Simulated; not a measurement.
# Valence band of square ZnCl₂ monolayer at several photon energies

Square ZnCl₂ monolayer, a = 3.700 Å in the plane. Computed with PBEsol (a plane-wave cutoff of 420 eV and 8 × 8 × 1 k-points). Each shell's density of states is weighted with its atomic cross section and its angular factor (linearly polarised light, analyser at 0°) and broadened (Gaussian of 0.6 eV, Lorentzian of 0.2 eV growing by 0.03 eV per eV of depth). Atoms further below the surface count less.

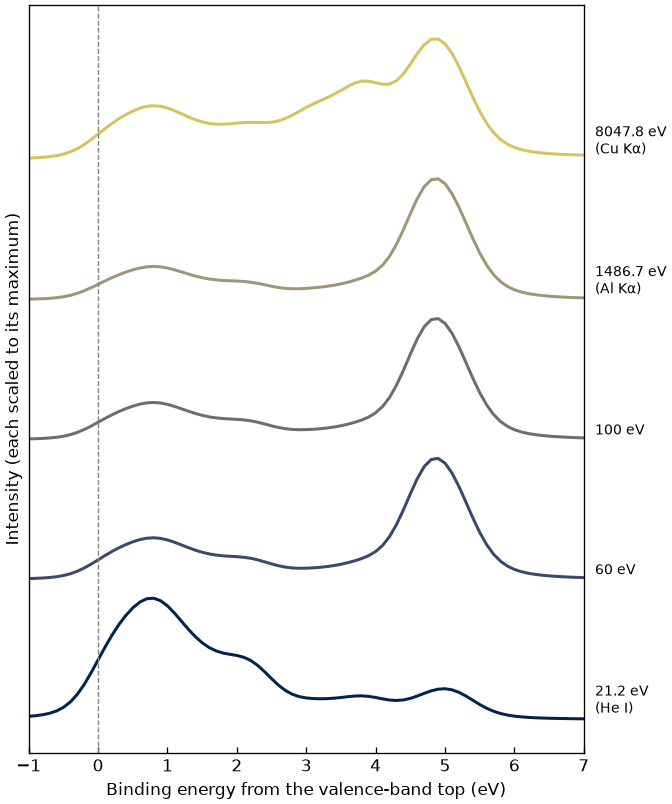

Shares of the plotted intensity:

| photon energy | Cl 3p (%) | Zn 3d (%) | Zn 4s (%) | Cl 3s (%) |
| --- | --- | --- | --- | --- |
| 21.2 eV (He I) | 96 | 4 | 0 | 0 |
| 60 eV | 36 | 63 | 0 | 1 |
| 100 eV | 33 | 66 | 0 | 1 |
| 1486.7 eV (Al Kα) | 29 | 67 | 2 | 2 |
| 8047.8 eV (Cu Kα) | 31 | 30 | 22 | 17 |

The strongest peak in the plot lies at 0.8 eV for 21.2 eV photons and at 4.9 eV for 60 eV photons. Zn 3d gives 4 % of the plotted intensity at 21.2 eV and 30 % at 8047.8 eV. Another strong line lies outside the plot: Cl 3s at 13.3 eV (with 1486.7 and 8047.8 eV photons).

Kohn–Sham levels stand in for ionisation energies here, which is an approximation. PBEsol puts filled localised shells such as Zn 3d too high; measured ones lie deeper as a rule.

The run (SCF, states at listed k-points, fields at the nuclei and DOS, PBEsol, ZnCl2, 3 atoms, k-mesh 8×8×1, cutoff 420 eV) took 4.2 s on 4 threads of AMD EPYC 9R14 (Zen 4), shared host.
